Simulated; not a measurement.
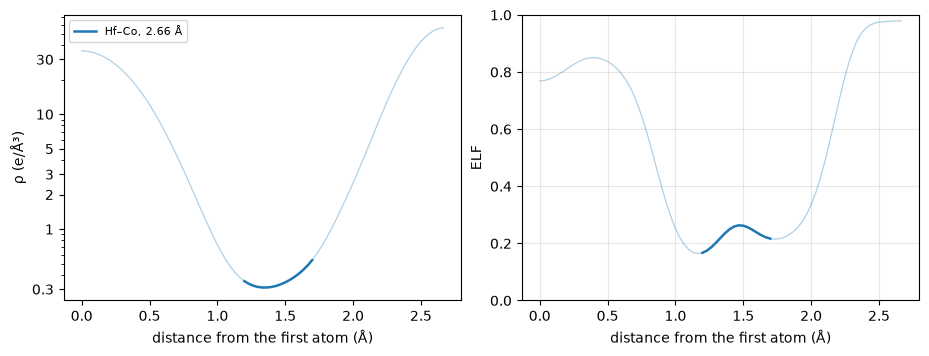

Figure. HfCo. Valence pseudo-density and electron localisation function along straight lines between neighbouring atoms. Thin, pale parts lie inside the atomic spheres.

Space group Pm-3m; computed without spin polarisation.

These are results of an electronic-structure code, DFT LDA, scalar-relativistic, plane waves, PAW, not measurements.

In a PAW calculation such maps are meaningful between the atoms, not at the nuclei.

Input file:

```
crystal:
  lattice:
    - [0.0, -3.0767422011, 0.0]
    - [0.0, 0.0, -3.0767422011]
    - [9.2302266033, 0.0, 0.0]
  atoms:
    - { symbol: Hf, position: [0.5, 0.5, 0.1666666667] }
    - { symbol: Hf, position: [0.5, 0.5, 0.5] }
    - { symbol: Hf, position: [0.5, 0.5, 0.8333333333] }
    - { symbol: Co, position: [0.0, 1.0, 0.0] }
    - { symbol: Co, position: [0.0, 1.0, 0.3333333333] }
    - { symbol: Co, position: [0.0, 1.0, 0.6666666667] }
basis:
  ecutwfc: 520.0
kpoints:
  mp_grid: { grid: [14, 14, 5] }
hamiltonian:
  xc: lda
  pseudopotentials: { kind: paw }
scf:
  occupations: { method: gaussian, width: 0.15 }
output:
  forces: true
  stress: true
  eigenvalues: true
  write_density: true
  write_potential: true
  elf: true
  volumetric_format: npy
```

Run with:

```sh
dft run input.yaml --threads 4 --pin off --max-ram 8192MiB --backend cpu --events-out ev --progress --plain --runs-dir out
```

**What can be read from the curves?**

Hf–Co (2.66 Å): ρ is about 0.31 e/Å³ halfway; the ELF is about 0.20 at the midpoint: no shared electron pair shows on this line.

Timing: the LDA single point behind this (6 atoms in its input) took 34 s on 4 threads of Arm Neoverse N1, with a peak memory of 0.96 GiB. The host was shared, and the program was a development build.
